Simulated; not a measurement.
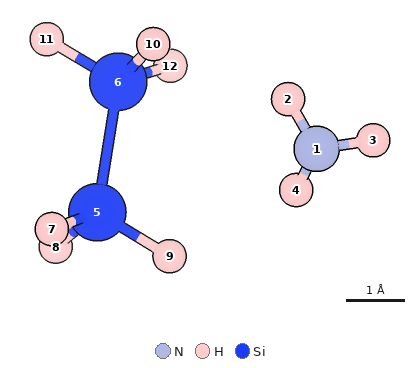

*The starting structure (ball-and-stick view, seen at a tilt; atoms are numbered from 1 in the order of the input).*

Bond lengths as drawn: H–N 1.01 Å, H–Si 1.46 to 1.47 Å and Si–Si 2.31 Å.

## Geometry relaxation, with input and output: Si₂NH₉ (part 1 of 2)

- system: Si₂NH₉, SMILES N.[SiH3][SiH3]
- method: RKS PBE-D4/def2-SVP

Figures and captions count atoms from 1; the log counts them from 0 in places.

Log:
```
Functional definition: PBE
  name "PBE"
  cite "Perdew, Burke & Ernzerhof, Phys. Rev. Lett. 77, 3865 (1996) doi:10.1103/PhysRevLett.77.3865"
  parent pbe
  parameter kappa = 0.804
  parameter beta = 0.06672455060314922
  exchange = pbe_x(kappa = kappa, mu = beta*pi^2/3)
  correlation = pbe_c(beta = beta)
1086 factors; their error is unknown
mean field evaluation 1: about -17366.9972 eV, gradient 5.9e1 eV
mean field evaluation 2: about -17305.6100 eV, gradient 1.2e2 eV
mean field evaluation 4: about -17374.0847 eV, gradient 1.2e1 eV
mean field evaluation 8: about -17374.3530 eV, gradient 2.0e-1 eV
mean field evaluation 16: about -17374.3530 eV, gradient 1.0e-5 eV
mean field -17374.35304388 eV, -638.4956976030 hartree, gradient 1.0e-5 eV, S^2 0.000000; 0 other end points of the search recorded, 0 dependent functions left out
the calculation of the forces begins
reference -17374.35308524 eV, -638.4956991232 hartree; 22, 22 occupied and 73, 73 virtual orbitals, 1086 factors
relax step   1: F+E_penalty+E_count = -17374.53434316 eV  Δ(F+E_penalty+E_count) = +0.000e0 eV  max|allowed force component| = 7.453e-1 eV/Å  Δτ_max = 0.0000 Å  (25 SCF iters, accepted)
these checks for a lower state are left out or cut short: starts, cluster_reference, orbital_swaps, neighbouring_geometries, increment
1086 factors; their error is unknown
mean field -17374.48808660 eV, -638.5006603317 hartree, gradient 5.5e-6 eV, S^2 0.000000; 0 other end points of the search recorded, 0 dependent functions left out
[... from here on the field's lines of each further geometry are left out, up to the last ...]
relax step   2: F+E_penalty+E_count = -17374.67696724 eV  Δ(F+E_penalty+E_count) = -1.426e-1 eV  max|allowed force component| = 2.873e-1 eV/Å  Δτ_max = 0.1566 Å  (27 SCF iters, accepted)
relax step   3: F+E_penalty+E_count = -17374.68452148 eV  Δ(F+E_penalty+E_count) = -7.554e-3 eV  max|allowed force component| = 6.578e-1 eV/Å  Δτ_max = 0.1950 Å  (26 SCF iters, accepted)
relax step   4: F+E_penalty+E_count = -17374.69117278 eV  Δ(F+E_penalty+E_count) = -6.651e-3 eV  max|allowed force component| = 7.578e-1 eV/Å  Δτ_max = 0.1945 Å  (27 SCF iters, accepted)
relax step   5: F+E_penalty+E_count = -17374.71596040 eV  Δ(F+E_penalty+E_count) = -2.479e-2 eV  max|allowed force component| = 3.279e-1 eV/Å  Δτ_max = 0.1473 Å  (27 SCF iters, accepted)
relax step   6: F+E_penalty+E_count = -17374.73892446 eV  Δ(F+E_penalty+E_count) = -2.296e-2 eV  max|allowed force component| = 1.179e-1 eV/Å  Δτ_max = 0.2000 Å  (26 SCF iters, accepted)
relax step   7: F+E_penalty+E_count = -17374.74732494 eV  Δ(F+E_penalty+E_count) = -8.400e-3 eV  max|allowed force component| = 4.868e-1 eV/Å  Δτ_max = 0.1952 Å  (27 SCF iters, accepted)
relax step   8: F+E_penalty+E_count = -17374.76652562 eV  Δ(F+E_penalty+E_count) = -1.920e-2 eV  max|allowed force component| = 4.745e-2 eV/Å  Δτ_max = 0.2000 Å  (26 SCF iters, accepted)
relax step   9: F+E_penalty+E_count = -17374.77002548 eV  Δ(F+E_penalty+E_count) = -3.500e-3 eV  max|allowed force component| = 7.649e-2 eV/Å  Δτ_max = 0.0885 Å  (27 SCF iters, accepted)
relax step  10: F+E_penalty+E_count = -17374.77192492 eV  Δ(F+E_penalty+E_count) = -1.899e-3 eV  max|allowed force component| = 4.414e-2 eV/Å  Δτ_max = 0.0990 Å  (27 SCF iters, accepted)
relax step  11: F+E_penalty+E_count = -17374.76812102 eV  Δ(F+E_penalty+E_count) = +3.804e-3 eV  max|allowed force component| = 3.791e-1 eV/Å  Δτ_max = 0.1103 Å  (27 SCF iters, rejected (line search))
relax step  12: F+E_penalty+E_count = -17374.77313604 eV  Δ(F+E_penalty+E_count) = -1.211e-3 eV  max|allowed force component| = 4.066e-3 eV/Å  Δτ_max = 0.0343 Å  (27 SCF iters, accepted)
relax step  13: F+E_penalty+E_count = -17374.77346429 eV  Δ(F+E_penalty+E_count) = -3.283e-4 eV  max|allowed force component| = 4.488e-2 eV/Å  Δτ_max = 0.0385 Å  (26 SCF iters, accepted)
relax step  14: F+E_penalty+E_count = -17374.77368897 eV  Δ(F+E_penalty+E_count) = -2.247e-4 eV  max|allowed force component| = 4.443e-2 eV/Å  Δτ_max = 0.0229 Å  (27 SCF iters, accepted)
relax step  15: F+E_penalty+E_count = -17374.77398544 eV  Δ(F+E_penalty+E_count) = -2.965e-4 eV  max|allowed force component| = 8.354e-2 eV/Å  Δτ_max = 0.1032 Å  (26 SCF iters, accepted)
relax step  16: F+E_penalty+E_count = -17374.77445977 eV  Δ(F+E_penalty+E_count) = -4.743e-4 eV  max|allowed force component| = 4.958e-2 eV/Å  Δτ_max = 0.0145 Å  (27 SCF iters, accepted)
relax step  17: F+E_penalty+E_count = -17374.77488794 eV  Δ(F+E_penalty+E_count) = -4.282e-4 eV  max|allowed force component| = 7.209e-3 eV/Å  Δτ_max = 0.0246 Å  (27 SCF iters, accepted)
relax step  18: F+E_penalty+E_count = -17374.77518896 eV  Δ(F+E_penalty+E_count) = -3.010e-4 eV  max|allowed force component| = 9.932e-3 eV/Å  Δτ_max = 0.0588 Å  (26 SCF iters, accepted)
relax step  19: F+E_penalty+E_count = -17374.77439378 eV  Δ(F+E_penalty+E_count) = +7.952e-4 eV  max|allowed force component| = 9.387e-2 eV/Å  Δτ_max = 0.1396 Å  (26 SCF iters, rejected (line search))
the calculation of the forces begins
reference -17374.57714507 eV, -638.5039331699 hartree; 22, 22 occupied and 73, 73 virtual orbitals, 1086 factors
relax step  20: F+E_penalty+E_count = -17374.77543421 eV  Δ(F+E_penalty+E_count) = -2.452e-4 eV  max|allowed force component| = 2.238e-2 eV/Å  Δτ_max = 0.0684 Å  (27 SCF iters, accepted)
1086 factors; their error is unknown
mean field evaluation 160: about -17374.6599 eV, gradient 5.4e-2 eV
```

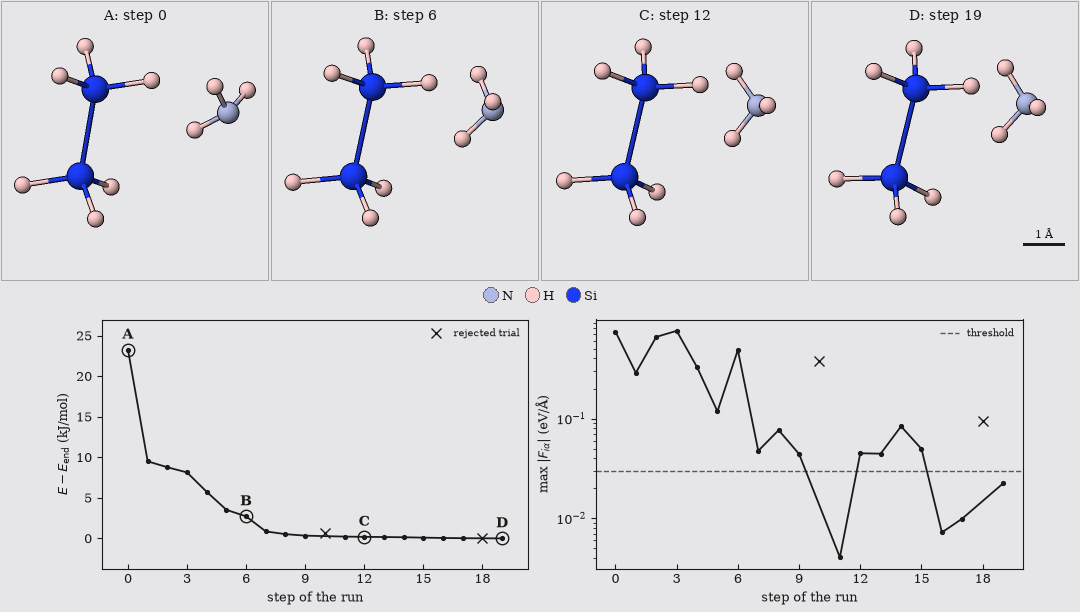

*Frames of the relaxation (ball-and-stick view, seen at a tilt) above the curves, on which the letters mark them (the first geometry is step 0 here and step 1 in the log).*

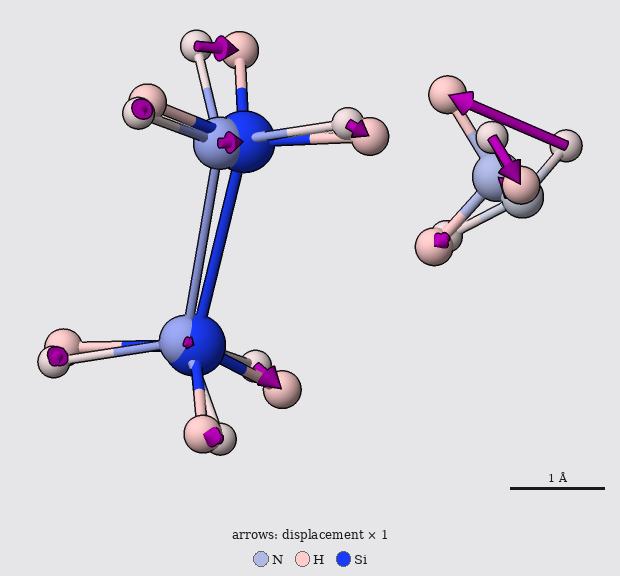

*Start (faint) and end (solid) with the displacements as pink arrows, at true length (ball-and-stick view, seen at a tilt). The two geometries are laid on each other by the best rigid fit.*

H3 moves most after the best rigid fit: 1.48 Å. By element the largest moves are H 1.48 Å, N 0.37 Å, Si 0.30 Å. Among the contacts that change: Si5–Si6 2.307 → 2.353 Å, Si5–H7 1.464 → 1.507 Å, Si5–H8 1.466 → 1.507 Å, Si6–H10 1.467 → 1.504 Å. Among the angles that change: Si5–Si6–H11 112.6° → 107.8°, H10–Si6–H12 105.8° → 109.9°, Si6–Si5–H7 112.7° → 109.8°. Over 19 geometry steps the energy falls by 23.3 kJ/mol. Largest force component: 0.75 eV/Å at the start, 0.022 eV/Å at the end. The line search rejected the trial steps at points 10, 18 (counted from 0) and went back. (Atoms are counted from 1 in the order of the input.)

```
mean field -17374.57710595 eV, -638.5039317324 hartree, gradient 2.3e-5 eV, S^2 0.000000; 1 other end points of the search recorded, 0 dependent functions left out
the calculation of the forces begins
reference -17374.57714507 eV, -638.5039331699 hartree; 22, 22 occupied and 73, 73 virtual orbitals, 1086 factors
Total energy: -17374.77547333 eV, -638.5112215989 hartree
Atom 0 at    -0.032415     0.117777    -2.501021 Å, force     0.004812     0.003293     0.007264 eV/Å
Atom 1 at     0.940743     0.002469    -2.188336 Å, force    -0.010196     0.001481    -0.003098 eV/Å
Atom 2 at    -0.302025     1.067360    -2.212024 Å, force     0.002043    -0.009687    -0.001845 eV/Å
Atom 3 at    -0.588069    -0.519458    -1.915186 Å, force     0.002147     0.004509    -0.002732 eV/Å
Atom 4 at    -0.518838    -1.124178     1.281881 Å, force    -0.006799    -0.022379     0.004924 eV/Å
Atom 5 at     0.512247     0.953888     0.887823 Å, force    -0.002467    -0.002385     0.000924 eV/Å
Atom 6 at     0.456723    -2.060892     1.946275 Å, force    -0.015908     0.013373    -0.009835 eV/Å
Atom 7 at    -1.707029    -0.938346     2.189592 Å, force     0.017082    -0.001707    -0.013613 eV/Å
Atom 8 at    -0.994055    -1.761617     0.001295 Å, force     0.008792     0.010546     0.019253 eV/Å
Atom 9 at     1.776373     0.806993     0.086820 Å, force     0.000506     0.000052     0.000414 eV/Å
Atom 10 at     0.878424     1.546792     2.224692 Å, force    -0.000584    -0.000455    -0.001481 eV/Å
Atom 11 at    -0.422180     1.909411     0.198190 Å, force     0.000572     0.003359    -0.000177 eV/Å
Dipole moment:     0.031581     0.036565     0.284272 e Å
```

Trajectory as extended XYZ (Å, eV, eV/Å), 20 frames, from step=1 to step=20:
```
12
Properties=species:S:1:pos:R:3:forces:R:3 step=1 energy=-17374.53434
N     0.1827   -0.1428   -2.6338    0.5821  -0.7453  -0.1867
H     0.6779    0.5490   -2.0842    0.2216   0.4743   0.3181
H    -0.1498    0.3142   -3.4748   -0.2584   0.3450  -0.3997
H    -0.6275   -0.4316   -2.0996   -0.5374  -0.0760   0.3187
Si   -0.5317   -1.0639    1.3848   -0.0097   0.0004  -0.0425
Si    0.5175    0.9809    1.1876   -0.0221   0.0654  -0.0646
H     0.3976   -2.1477    1.7100    0.6062  -0.4723   0.1689
H    -1.5518   -1.0535    2.4375   -0.4922   0.1505   0.5849
H    -1.2268   -1.4623    0.1559   -0.2951  -0.0694  -0.6971
H     1.6294    0.9692    0.2307    0.5365  -0.1878  -0.5164
H     1.0767    1.4521    2.4574    0.2451   0.1073   0.7397
H    -0.3943    2.0366    0.7285   -0.5766   0.4079  -0.2234
12
Properties=species:S:1:pos:R:3:forces:R:3 step=2 energy=-17374.67697
N     0.1850   -0.1629   -2.5292    0.2024  -0.2873  -0.1707
H     0.7433    0.5011   -1.9827   -0.0232   0.1197   0.0419
H    -0.1951    0.3546   -3.3304   -0.0468   0.1120   0.0477
H    -0.6151   -0.4258   -1.9459   -0.1220   0.0551   0.0927
Si   -0.5399   -1.0754    1.3232    0.0563   0.1215  -0.0169
Si    0.5150    1.0050    1.1204   -0.0683  -0.1039  -0.0177
H     0.4650   -2.1314    1.6553    0.0805  -0.1342   0.0262
H    -1.5599   -0.9974    2.4156   -0.1241  -0.0404   0.1004
H    -1.2230   -1.4209    0.0370   -0.0943  -0.0812  -0.0967
H     1.6346    0.9065    0.1306    0.1144   0.0403  -0.0749
H     1.0643    1.4172    2.4500    0.0769   0.0801   0.1119
H    -0.4742    2.0296    0.6561   -0.0516   0.1184  -0.0438
12
Properties=species:S:1:pos:R:3:forces:R:3 step=3 energy=-17374.68452
N     0.1834   -0.1810   -2.5456   -0.2300   0.4659  -0.2749
H     0.8538    0.3869   -1.9912   -0.3080  -0.1160  -0.2700
H    -0.2901    0.4787   -3.2140    0.4361  -0.4184   0.6578
H    -0.5533   -0.4582   -1.8757    0.1113   0.0694  -0.1043
Si   -0.5506   -1.0792    1.3067    0.0124   0.0478   0.0200
Si    0.5052    1.0203    1.0954   -0.0377  -0.0418  -0.0354
H     0.4600   -2.1454    1.6377   -0.0209   0.0181  -0.0121
H    -1.5808   -1.0200    2.4054    0.0220  -0.0092  -0.0223
H    -1.2475   -1.4471    0.0224    0.0033  -0.0058   0.0279
H     1.6375    0.9377    0.1038   -0.0115   0.0171   0.0367
H     1.0644    1.4489    2.4277   -0.0095  -0.0030  -0.0291
H    -0.4822    2.0586    0.6274    0.0325  -0.0242   0.0058
12
Properties=species:S:1:pos:R:3:forces:R:3 step=4 energy=-17374.69117
N     0.1768   -0.1762   -2.5882   -0.4317   0.7578  -0.1221
H     0.9093    0.2886   -2.0155   -0.2670  -0.0837  -0.2669
H    -0.3412    0.6083   -3.0781    0.5763  -0.7561   0.6257
H    -0.4963   -0.5386   -1.8874    0.1310   0.0872  -0.2133
Si   -0.5554   -1.0727    1.3071   -0.0141   0.0049   0.0130
Si    0.4947    1.0246    1.0791   -0.0032   0.0001  -0.0358
H     0.4553   -2.1393    1.6364   -0.0081   0.0213  -0.0086
H    -1.5845   -1.0194    2.4066    0.0247   0.0086  -0.0148
H    -1.2558   -1.4493    0.0274    0.0033  -0.0023   0.0129
H     1.6329    0.9511    0.0945   -0.0108  -0.0031   0.0259
H     1.0530    1.4590    2.4097   -0.0137  -0.0034  -0.0155
H    -0.4889    2.0641    0.6084    0.0134  -0.0314  -0.0008
12
Properties=species:S:1:pos:R:3:forces:R:3 step=5 energy=-17374.71596
N     0.1692   -0.1567   -2.5148   -0.1620   0.3279  -0.0074
H     0.9208    0.2686   -1.9457   -0.1367  -0.0555  -0.1482
H    -0.3458    0.6445   -2.9355    0.2372  -0.3074   0.2593
H    -0.4832   -0.5623   -1.8244    0.0687   0.0385  -0.1171
Si   -0.5566   -1.0724    1.2715   -0.0100   0.0018   0.0085
Si    0.4927    1.0204    1.0259   -0.0106   0.0102  -0.0212
H     0.4563   -2.1354    1.6017   -0.0025   0.0048  -0.0058
H    -1.5802   -1.0125    2.3745    0.0140   0.0074  -0.0059
H    -1.2600   -1.4533   -0.0048   -0.0088  -0.0158   0.0206
H     1.6350    0.9424    0.0487    0.0117   0.0001   0.0306
H     1.0428    1.4629    2.3566   -0.0071   0.0049  -0.0044
H    -0.4911    2.0539    0.5464    0.0061  -0.0169  -0.0089
12
Properties=species:S:1:pos:R:3:forces:R:3 step=6 energy=-17374.73892
N     0.1488   -0.1005   -2.5274   -0.0136   0.1179   0.0115
H     0.9721    0.2175   -1.9949   -0.0563  -0.0166  -0.0674
H    -0.3684    0.7590   -2.7730    0.0769  -0.0897   0.0966
H    -0.4429   -0.5877   -1.8403   -0.0055  -0.0106  -0.0265
Si   -0.5632   -1.0821    1.2774    0.0037   0.0035   0.0101
Si    0.4859    1.0055    0.9881   -0.0112   0.0138  -0.0259
H     0.4581   -2.1371    1.6067   -0.0025  -0.0047   0.0015
H    -1.5592   -0.9972    2.4033    0.0048   0.0006  -0.0030
H    -1.2965   -1.4959    0.0285    0.0031   0.0003   0.0060
H     1.6690    0.9108    0.0639    0.0128  -0.0089   0.0152
H     0.9823    1.4920    2.3257   -0.0170  -0.0009  -0.0120
H    -0.4861    2.0160    0.4420    0.0047  -0.0049  -0.0061
12
Properties=species:S:1:pos:R:3:forces:R:3 step=7 energy=-17374.74733
N     0.1240   -0.0554   -2.5344   -0.0415   0.3560   0.2423
H     1.0097    0.1552   -2.0371   -0.2906   0.0079  -0.2066
H    -0.3872    0.8517   -2.6023    0.3019  -0.4868   0.1434
H    -0.4154   -0.6337   -1.8684    0.0271   0.1274  -0.1498
Si   -0.5601   -1.0850    1.2805   -0.0378   0.0149  -0.0372
Si    0.4775    1.0031    0.9532    0.0402  -0.0091   0.0362
H     0.4575   -2.1425    1.6117    0.0168   0.0095   0.0024
H    -1.5478   -0.9890    2.4125    0.0014   0.0037   0.0001
H    -1.3032   -1.5090    0.0407   -0.0014  -0.0168   0.0050
H     1.6951    0.8900    0.0756   -0.0147   0.0067   0.0104
H     0.9306    1.5098    2.3002   -0.0118   0.0140  -0.0313
H    -0.4808    2.0050    0.3679    0.0103  -0.0274  -0.0151
```

The run behind this (12 atoms in its input) needed 15 s on 4 threads of Arm Neoverse V2. Command: `dft run in.yaml --threads 4 --pin off --events-out ev --progress --plain --max-ram 9574MiB`. The host was shared, and the program was a development build.
